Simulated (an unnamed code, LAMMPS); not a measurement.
# A ladder of settings on Ca2+ FSI- in a fluorinated ether (TTE) and sulfolane at 330 K (167 atoms)

Aim: see how far forces, energy, pressure and gap of Ca2+ FSI- in a fluorinated ether (TTE) and sulfolane at 330 K (167 atoms) move when the settings change, and what each change costs. A setting counts as converged where the r.m.s. difference of forces stays under 1 % of the r.m.s. force.

Main program and level: unnamed code; Kohn-Sham DFT, PBE+D3(BJ), PAW (set soft_2), plane waves.

### Step 1. Starting point

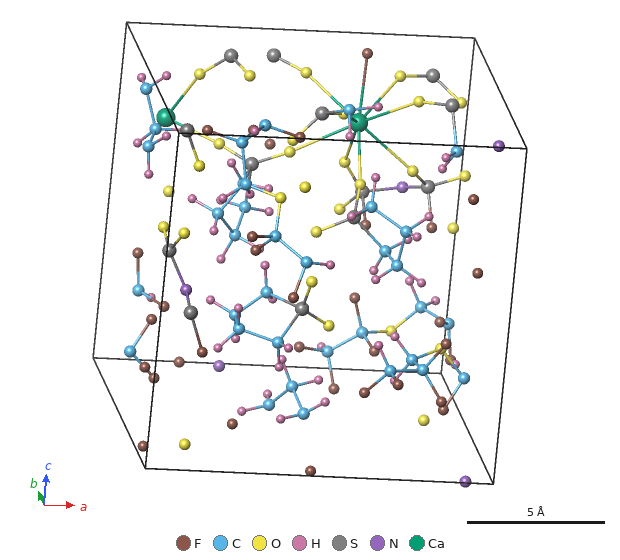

The starting structure, seen slightly off an axis (fluorine brown, carbon blue, oxygen yellow, hydrogen pink, sulfur grey, nitrogen purple, calcium teal). Bonds to atoms that aren't drawn are left out. Some periodic images of atoms are drawn too.

The cell holds 167 atoms: 32 F, 35 C, 29 O, 52 H, 13 S, 4 N and 2 Ca. Cell: a = 12.977 Å, b = 12.977 Å, c = 12.977 Å, α = 90.0°, β = 90.0°, γ = 90.0°. 3 a fluorinated ether (TTE), 5 sulfolane, 2 Ca2+, 4 FSI- placed at random, at 1.59 g/cm³; overlaps pushed apart, then 10 ps at 550 K with divalent ions of Li, Roberts, Chakravorty and Merz (J. Chem. Theory Comput. 9, 2733 (2013)); MMFF94 bonds, angles, torsions, charges and radii (Halgren, J. Comput. Chem. 17, 490 (1996)) in harmonic and 12-6 forms; charges of ions scaled by 0.8. Snapshot after 30 ps at 330 K and fixed volume.

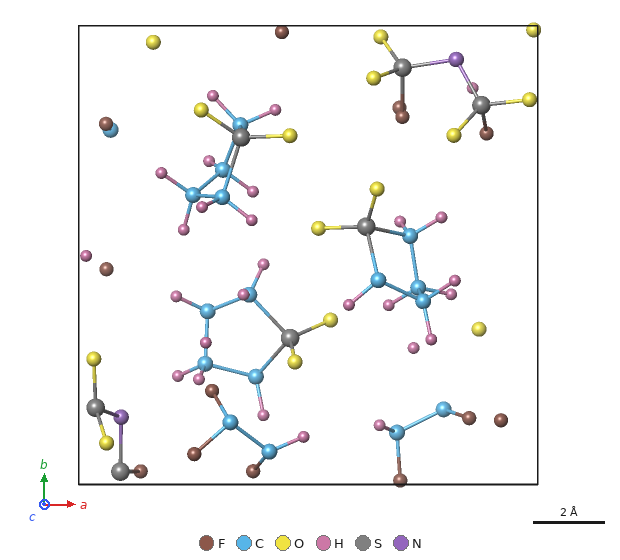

A slice 6 Å thick through the middle of the cell. Bonds to atoms that aren't drawn are left out.

Before any run, some limits are plain. The network of contacts between molecules at the start is that of the classical potential that made the cell, and needn't be the one that DFT or experiment would give. The density was typed from a rule of thumb and may lie off the real one at this temperature. Only the Γ point is sampled in the main run, in a cell whose shortest periodic width is 13 Å.

### Step 2. The classical run that made the cell

A classical potential supplies the starting structure, since it reaches far longer times than DFT.

This step: classical MD, divalent ions of Li, Roberts, Chakravorty and Merz (J. Chem. Theory Comput. 9, 2733 (2013)); MMFF94 bonds, angles, torsions, charges and radii (Halgren, J. Comput. Chem. 17, 490 (1996)) in harmonic and 12-6 forms; charges of ions scaled by 0.8 (LAMMPS 22 Jul 2025 - Update 4).

Input file in.lmp:

```
# Ca2+ FSI- in a fluorinated ether (TTE) and sulfolane
units real
atom_style full
boundary p p p
bond_style harmonic
angle_style harmonic
dihedral_style opls
improper_style harmonic
special_bonds lj 0 0 0.5 coul 0 0 0.75
read_data data.lmp
neigh_modify delay 0 every 1 check yes one 4000
comm_modify cutoff 12.0
timestep 0.5
thermo_style custom step time temp pe press density
thermo_modify norm yes
# push overlapping molecules apart
pair_style soft 2.6
pair_coeff * * 0.0
variable a equal ramp(1,60)
fix ad all adapt 1 pair soft a * * v_a
velocity all create 550 406381 mom yes dist gaussian
fix lim all nve/limit 0.03
fix lan all langevin 550 550 50 406382 zero yes
thermo 1000
run 3000 post no
unfix ad
pair_style lj/cut/coul/long 9.0
pair_modify mix arithmetic tail yes
pair_coeff 1 1 0.0801 2.5590   # F
pair_coeff 2 2 0.0678 3.3680   # C
pair_coeff 3 3 0.0763 3.0430   # O
pair_coeff 4 4 0.0216 2.5400   # H
pair_coeff 5 5 0.0763 3.0960   # O
pair_coeff 6 6 0.2681 3.4180   # S
# [... 20 lines left out ...]
compute msd all msd com yes
thermo 7500
fix md all nvt temp 330 330 100
run 30000 post no
print "== T330: mean square displacement over the hold $(c_msd[4]:%.2f) A^2"
unfix md
uncompute msd
write_dump all custom T330.dump id type xs ys zs modify sort id
```

Launch:

```sh
> lmp -in in.lmp -log none -nocite
```

Numbers of over 12 decimals in the logs are rounded to 6 here.

The program printed:

```text
LAMMPS (22 Jul 2025 - Update 4)
Reading data file ...
  orthogonal box = (0 0 0) to (12.97678 12.97678 12.97678)
  167 atoms
  orthogonal box = (0 0 0) to (12.97678 12.97678 12.97678)
  158 bonds
  295 angles
  328 dihedrals
   Step          Time           Temp          PotEng         Press         Density
         0   0              550            0.61966961    -3896.1334      1.5940005
      1000   500            532.54623      1.8740133      17405.427      1.5940005
      2000   1000           521.72893      1.9815552      9107.3021      1.5940005
      3000   1500           594.9301       1.9689203      20191.828      1.5940005
PPPM initialization ...
  G vector (1/distance) = 0.2997321
  grid = 8 8 8
  estimated relative force accuracy = 3.9207995e-05
   Step          Time           Temp          PotEng         Press         Density
      3000   1500           594.9301       0.82962405     12433.176      1.5940005
      3100   1550           594.9301      -2.3510252      4592.822       1.5940005
      3200   1600           594.9301      -2.7396948      3453.5222      1.5940005
      3300   1650           594.9301      -2.8537667      3342.5101      1.5940005
Minimization stats:
  Stopping criterion = max iterations
  Energy initial, next-to-last, final =
     0.829624051774134  -2.85268203709907   -2.8537666628943
  Force two-norm initial, final = 627.01525 19.546932
  Iterations, force evaluations = 300 597
   Step          Time           Temp          PotEng         Press         Density
         0   0              550           -2.8537667      2877.4471      1.5940005
      1000   500            458.64617     -1.4307439     -2483.6982      1.5940005
      2000   1000           579.80125     -1.3260063     -760.71345      1.5940005
   Step          Time           Temp          PotEng         Press         Density
      2000   1000           579.80125     -1.3260063     -760.71345      1.5940005
[... 5 lines left out ...]
   Step          Time           Temp          PotEng         Press         Density
[... 4 lines left out ...]
   Step          Time           Temp          PotEng         Press         Density
[... 2 lines left out ...]
     30000   29000          320.17202     -2.1541703     -8328.8474      1.5940005
     37500   36500          348.49476     -2.1514179     -5193.7414      1.5940005
     45000   44000          355.53372     -2.2023717      1854.7467      1.5940005
     47000   46000          333.33168     -2.1875777     -3204.4503      1.5940005
== T330: mean square displacement over the hold 2.21 A^2
```

The input also reads data.lmp (atoms, bonds and types; not printed here).

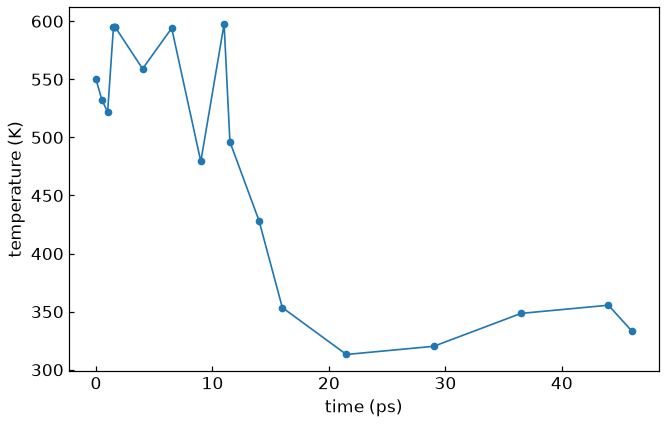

Temperature, plotted against time.

### Step 3. Plane-wave single point

The first run fixes the reference, at a cutoff of 420 eV.

Input file input.yaml:

```yaml
crystal:
  lattice:
    - [12.97678, 0.0, 0.0]
    - [0.0, 12.97678, 0.0]
    - [0.0, 0.0, 12.97678]
  atoms:
    - { symbol: F, position: [0.44267, 0.98617, 0.66232] }
    - { symbol: C, position: [0.41542, 0.07154, 0.61043] }
    - { symbol: F, position: [0.38009, 0.02888, 0.5177] }
    - { symbol: C, position: [0.33049, 0.13542, 0.66313] }
    - { symbol: F, position: [0.25175, 0.06611, 0.68123] }
    - { symbol: F, position: [0.29063, 0.20403, 0.59676] }
    - { symbol: O, position: [0.34408, 0.18905, 0.7605] }
    - { symbol: C, position: [0.25146, 0.24629, 0.77769] }
    - { symbol: C, position: [0.2339, 0.27629, 0.89163] }
    - { symbol: F, position: [0.13344, 0.28806, 0.91933] }
    - { symbol: F, position: [0.27892, 0.36528, 0.90103] }
    - { symbol: C, position: [0.28197, 0.20364, 0.96912] }
    - { symbol: F, position: [0.28012, 0.24336, 0.06576] }
    - { symbol: F, position: [0.38492, 0.20234, 0.93858] }
    - { symbol: H, position: [0.49002, 0.10381, 0.59552] }
    - { symbol: H, position: [0.27693, 0.3091, 0.7287] }
    - { symbol: H, position: [0.18295, 0.21123, 0.74469] }
    - { symbol: H, position: [0.23959, 0.12516, 0.97535] }
    - { symbol: F, position: [0.66222, 0.80411, 0.00293] }
    - { symbol: C, position: [0.64063, 0.84362, 0.10036] }
    - { symbol: F, position: [0.54932, 0.79455, 0.12602] }
    - { symbol: C, position: [0.73008, 0.81987, 0.16876] }
    - { symbol: F, position: [0.75206, 0.72207, 0.14671] }
    - { symbol: F, position: [0.6989, 0.82135, 0.27026] }
    - { symbol: O, position: [0.82305, 0.88079, 0.15767] }
    - { symbol: C, position: [0.898, 0.86058, 0.23889] }
    - { symbol: C, position: [0.96314, 0.75938, 0.22588] }
    - { symbol: F, position: [0.97634, 0.74172, 0.12431] }
    - { symbol: F, position: [0.92196, 0.66968, 0.25853] }
    - { symbol: C, position: [0.06925, 0.77308, 0.27926] }
    - { symbol: F, position: [0.13236, 0.69107, 0.26132] }
    - { symbol: F, position: [0.0593, 0.78615, 0.38608] }
    [... 129 atom lines left out ...]
    - { symbol: S, position: [0.88429, 0.9604, 0.89547] }
    - { symbol: O, position: [0.96225, 0.90188, 0.8375] }
    - { symbol: O, position: [0.78325, 0.91584, 0.9038] }
    - { symbol: F, position: [0.87288, 0.05926, 0.82298] }
    - { symbol: Ca, position: [0.6507, 0.77136, 0.80672] }
    - { symbol: Ca, position: [0.12793, 0.93598, 0.74342] }
kpoints:
  mp_grid: { grid: [1, 1, 1] }
hamiltonian:
  xc: pbe
  dispersion: d3bj
scf:
  occupations: { method: fixed }
output:
  forces: true
  stress: true
  populations: intrinsic
  dos:
    method: { smearing: { sigma: 0.08 } }
    de: 0.1
    projected: { site_lists: { C: [C], Ca: [Ca], F: [F], H: [H], "N": ["N"] } }
  eigenvalues: true
  write_density: true
  write_potential: true
  volumetric_format: npy
```

Launch:

```sh
> dft run input.yaml --threads 4 --pin off --max-ram 8192MiB --backend cpu --events-out ev --progress --plain --runs-dir out
```

The program printed:

```text
Engine: dft, aarch64-unknown-linux-gnu
Pseudopotentials: kind: paw
Pseudopotential: F, paw, valence charge 7, recommended cutoff 420 eV (normal), F.paw
Pseudopotential: C, paw, valence charge 4, recommended cutoff 420 eV (normal), C.paw
Pseudopotential: O, paw, valence charge 6, recommended cutoff 420 eV (normal), O.paw
Pseudopotential: H, paw, valence charge 1, recommended cutoff 420 eV (normal), H.paw
Pseudopotential: S, paw, valence charge 6, recommended cutoff 420 eV (normal), S.paw
Pseudopotential: N, paw, valence charge 5, recommended cutoff 420 eV (normal), N.paw
Pseudopotential: Ca, paw, valence charge 10, recommended cutoff 420 eV (normal), Ca.paw
[... 5 lines on functional and potentials left out ...]
Crystal: 167 atoms, lattice volume = 2185.248 Å³
Basis set: ecut = 420 eV, 42931 PW (Γ), exchange–correlation on 180×180×180 points (8 copies of the dense FFT grid, shifted against one another)
Bands: 521, of which v1, the nominal top of the filled ones, is band 354 counted from 1 (353 counted from 0)
Symmetry: 1 space group operations
Space group: P1 (ITA 1), of the structure as read, at distance tolerance 1.3e-4 Å
k-points: 1
[... 15 lines on functional and potentials left out ...]
Initial density: superposition of atomic densities (neutral atoms: chi_scale 0, normalization atom), corrected by the library's trained network
Initial wavefunctions: pseudopotential atomic-orbital guess
Functional: x = pbe(κ = 0.804, μ = 0.219515), c = pbe(β = 0.066725)
SCF iter   1: F=—  HF=-68804.290322 eV  |F-HF|=—  |Δ(HF+E_count)|=         —  Δρ=6.30e-3  dr2=1.16e0  ethr=1.77e-3  ⟨swp⟩=6.0  Hψ=1970  notcnv=0  defer=165
preconditioner: auto → Resta (q_TF=auto, 2.261 Å⁻¹)  ε∞=2.6  [insulator: Δε(μ)=4.900 eV  Ē_g=16.248 eV  n_scr=436 (ndim 8)  ℏωp=20.5 eV  f_vac=0.313  ε∞_Penn≈2.6]
SCF iter   2: F=—  HF=-68803.924920 eV  |F-HF|=—  |Δ(HF+E_count)|=   3.65e-1  Δρ=3.15e-3  dr2=2.60e-1  ethr=1.64e-4  ⟨swp⟩=4.0  Hψ=902  notcnv=0  defer=165
SCF iter   3: F=—  HF=-68803.893709 eV  |F-HF|=—  |Δ(HF+E_count)|=   3.12e-2  Δρ=1.35e-3  dr2=8.11e-2  ethr=3.67e-5  ⟨swp⟩=4.0  Hψ=685  notcnv=0  defer=165
SCF iter   4: F=—  HF=-68803.871797 eV  |F-HF|=—  |Δ(HF+E_count)|=   2.19e-2  Δρ=5.22e-4  dr2=9.46e-3  ethr=1.15e-5  ⟨swp⟩=5.0  Hψ=678  notcnv=0  defer=165
SCF iter   5: F=—  HF=-68803.869387 eV  |F-HF|=—  |Δ(HF+E_count)|=   2.41e-3  Δρ=3.90e-4  dr2=3.05e-3  ethr=1.34e-6  ⟨swp⟩=2.0  Hψ=921  notcnv=0  defer=165
SCF iter   6: F=—  HF=-68803.868754 eV  |F-HF|=—  |Δ(HF+E_count)|=   6.33e-4  Δρ=1.38e-4  dr2=4.39e-4  ethr=4.31e-7  ⟨swp⟩=2.0  Hψ=686  notcnv=0  defer=165
SCF iter   7: F=—  HF=-68803.868685 eV  |F-HF|=—  |Δ(HF+E_count)|=   6.91e-5  Δρ=4.71e-5  dr2=5.40e-5  ethr=6.20e-8  ⟨swp⟩=2.0  Hψ=679  notcnv=0  defer=165
SCF iter   8: F=—  HF=-68803.869211 eV  |F-HF|=—  |Δ(HF+E_count)|=   5.26e-4  Δρ=2.06e-5  dr2=1.03e-5  ethr=7.63e-9  ⟨swp⟩=2.0  Hψ=873  notcnv=0  defer=165
SCF iter   9: F=—  HF=-68803.869210 eV  |F-HF|=—  |Δ(HF+E_count)|=   1.32e-6  Δρ=7.38e-6  dr2=1.59e-6  ethr=1.45e-9  ⟨swp⟩=2.0  Hψ=706  notcnv=0  defer=165
SCF iter  10: F=—  HF=-68803.869210 eV  |F-HF|=—  |Δ(HF+E_count)|=   2.86e-7  Δρ=4.70e-6  dr2=4.93e-7  ethr=2.24e-10  ⟨swp⟩=2.0  Hψ=698  notcnv=0  defer=165
SCF iter  11: F=-68803.869210 eV  HF=-68803.869210 eV  |F-HF|=3.29e-8  |Δ(HF+E_count)|=   3.72e-8  Δρ=1.75e-6  dr2=8.38e-8  ethr=1.41e-11  ⟨swp⟩=22.0  Hψ=5570  notcnv=0
SCF 1 converged in 11 iterations: F = -68803.869210 eV  dr2 = 8.38e-8
  greatest PAW one-centre occupation: 0.995 electrons in one spin orbital (limit 2), on the Ca atom at site 166 (counted from 0), in its partial waves of l = 0
WARN: The output density's exchange-correlation potential varies sharply where the density is thin. Do not read a vacuum level from v_tot or v_xc, or from such a field of the output density. On a cell that repeats whose density bears no net charge and no dipole along the vacuum's axis use v_es (v_loc + v_h of the components); [...]
SCF converged after 11 iterations
Free energy (F): -68803.869210 eV
Harris-Foulkes:  -68803.869210 eV  (|F-HF|=3.29e-8)
Internal energy: -68803.869210 eV  (E = F + TS)
E sigma→0 (E₀):  -68803.869210 eV
Fermi energy:    -0.360290 eV
--- Per-component energies (eV) ---
  E_band       = -6475.537289
  E_kinetic    = 18214.743881
  E_local      = -79451.165728  (includes V_loc(G=0)·N_el)
  E_nonlocal   = 5425.555066
  E_hartree    = 31758.358241
  E_xc         = -8616.992548
  E_vxc        = -10472.781772  (∫ρ·V_xc dr)
  E_paw        = -24545.822291  (= ΣΔE_a)
  E_vpaw       = -3708.653008  (= ΣTr[D̂ρ^β])
  E_aug_tail   = 0.065331  (compensation charges beyond the density's cutoff)
  E_ewald      = -11578.146481
  E_disp       = -10.464683  (pairwise vdW)
  E_smearing   = -0.000000  (= −TS)
  E_closure    = -0.000000  (closes the sum)
  Σ components = -68803.869210   (vs F -68803.869210, Δ=0.00e0)
--- Forces (eV/Å), atoms counted from 1 ---
  atom   1  F     -0.41407777    -0.55742275     1.43183188
  atom   2  C      1.41769375    -1.57037084    -0.98152003
  atom   3  F     -0.45908158     1.39650704     0.36766719
  atom   4  C     -0.89873784     1.13600286     2.33619493
  atom   5  F     -0.01848755    -0.84069290    -0.09419640
  atom   6  F      0.20291121     0.03176925    -1.06165775
  atom   7  O      1.18111202    -3.03290165    -2.23108112
  atom   8  C     -0.17433013     0.47560034    -0.60950527
  atom   9  C     -0.15016223    -1.64619251    -0.76949694
  atom  10  F     -0.28258240     0.33391776    -0.82782363
  atom  11  F      1.16318005     3.19326212     0.84477915
  atom  12  C      0.24067638    -1.72237104    -0.01833242
  atom  13  F     -0.12932336     0.45140190     0.38300223
  atom  14  F     -0.48731631    -0.47424194     1.05649200
[...]
atom 166  Ca    -0.25790733    -0.38517018    -0.22112147
  atom 167  Ca    -0.33987432     0.05986267     0.37259465
  max |Σ_I F_I| component: 1.77e-4 eV/Å
--- Stress (GPa, compression-positive) ---
        1.381962      -0.343363      -0.052024
       -0.343362       2.598836      -0.059759
       -0.052024      -0.059759       1.641104
  P = ⅓ Tr σ = 1.8740 GPa (18.740 kbar)
--- Band table (eV) ---
  k-point 0: bands = ["-40.0939", "-39.7377", "-26.8381", "-26.5098", [... 505 levels ...], "10.5738", "10.6068", "10.6233", "10.6594", "10.6778", "10.7165", "10.7970", "10.8178", "10.8305", "10.8662", "10.8938", "10.9339"]
--- intrinsic populations: 167 sites ---
  site symbol       q [e]
     0      F      7.2692
     1      C      3.6222
     2      F      7.2986
[...]
166     Ca      8.2710
  spilling = 0.000000 (of n_electrons = 708.000000)
```

It took 50 s on 4 threads of Arm Neoverse V2, shared host; peak memory 3.3 GiB; 3.3 min of CPU time.

The program notes that the exchange-correlation potential is rough where the density is thin.

The run gave:

```
free energy                                      : -68803.8692 eV
free energy per atom                             : -411.9992 eV/atom
SCF cycles                                       : 11
pressure                                         : 1.874 GPa
r.m.s. force component                           : 0.9686 eV/Å
longest force                                    : 4.28 eV/Å
Fermi energy                                     : -0.3603 eV
gap (highest filled to lowest empty level) : 4.927 eV
```

The r.m.s. force component of 0.97 eV/Å and the pressure of 1.9 GPa set the scale for the differences below.

### Step 4. Cutoff 500 eV

The basis is enlarged, to see how much basis error the reference still holds. It goes from 420 to 500 eV.

input.yaml, as its differences from that of step 3:

```diff
@@ -17,3 +17,3 @@
   stress: true
-  populations: intrinsic
+  populations: true
   dos:
@@ -23,4 +23,3 @@
   eigenvalues: true
-  write_density: true
-  write_potential: true
-  volumetric_format: npy
+basis:
+  ecutwfc: "500 eV"
```

The program printed:

```text
[...]
Crystal: 167 atoms, lattice volume = 2185.248 Å³
Basis set: ecut = 500 eV, 55467 PW (Γ), exchange–correlation on 192×192×192 points (8 copies of the dense FFT grid, shifted against one another)
Bands: 521, of which v1, the nominal top of the filled ones, is band 354 counted from 1 (353 counted from 0)
Symmetry: 1 space group operations
[...]
k-points: 1
[...]
SCF iter   1: F=—  HF=-68804.802423 eV  |F-HF|=—  |Δ(HF+E_count)|=         —  Δρ=6.39e-3  dr2=1.17e0  ethr=1.77e-3  ⟨swp⟩=6.0  Hψ=2035  notcnv=0  defer=165
[...]
SCF iter  10: F=—  HF=-68804.389209 eV  |F-HF|=—  |Δ(HF+E_count)|=   2.98e-7  Δρ=4.30e-6  dr2=4.27e-7  ethr=2.13e-10  ⟨swp⟩=2.0  Hψ=677  notcnv=0  defer=165
SCF iter  11: F=-68804.389209 eV  HF=-68804.389209 eV  |F-HF|=2.28e-8  |Δ(HF+E_count)|=   6.48e-8  Δρ=1.85e-6  dr2=8.79e-8  ethr=1.41e-11  ⟨swp⟩=19.0  Hψ=4174  notcnv=0
SCF 1 converged in 11 iterations: F = -68804.389209 eV  dr2 = 8.79e-8
[...]
SCF converged after 11 iterations
Free energy (F): -68804.389209 eV
[...]
Internal energy: -68804.389209 eV  (E = F + TS)
E sigma→0 (E₀):  -68804.389209 eV
Fermi energy:    -0.359965 eV
[...]
Σ components = -68804.389209   (vs F -68804.389209, Δ=0.00e0)
--- Forces (eV/Å), atoms counted from 1 ---
  atom   1  F     -0.41475919    -0.55465961     1.42993158
  atom   2  C      1.42797549    -1.57232683    -0.98376302
  atom   3  F     -0.45710283     1.39702764     0.36877722
  atom   4  C     -0.90444826     1.13774136     2.33402376
[...]
atom 167  Ca    -0.34002017     0.05996847     0.37276582
  max |Σ_I F_I| component: 2.14e-4 eV/Å
--- Stress (GPa, compression-positive) ---
        1.375833      -0.344319      -0.050880
       -0.344318       2.592464      -0.058231
       -0.050880      -0.058231       1.633911
  P = ⅓ Tr σ = 1.8674 GPa (18.674 kbar)
--- Band table (eV) ---
[...]
--- Löwdin populations: 167 sites ---
  site symbol       q [e]
     0      F      7.2235
     1      C      3.5369
     2      F      7.2570
[...]
166     Ca      8.2696
  spilling = 0.015468 (of n_electrons = 708.000000)
```

The job ended after 60 s (4 threads; peak memory 4 GiB).

Forces differ from the reference by 3.5 meV/Å r.m.s., 0.36 % of their size, within a tolerance of 1 %; the energy by -3.1 meV/atom.

(Continued in part 2 of 3.)

[Logs are printed without paths, hosts, clocks, repeated set-up lines and the standing remarks that a program may print on its own settings, such as how far it seeks lower states.]

[Hosts, paths, dates, database ids (printed as entryN), source tags and the programs' standing remarks are cut or masked in the printed files.]

[The MMFF94 radii named for the starting cell were scaled by 0.96; in molecules described by MMFF94, hydrogen bound to N, O or S took a small fixed 12-6 site in their place.]
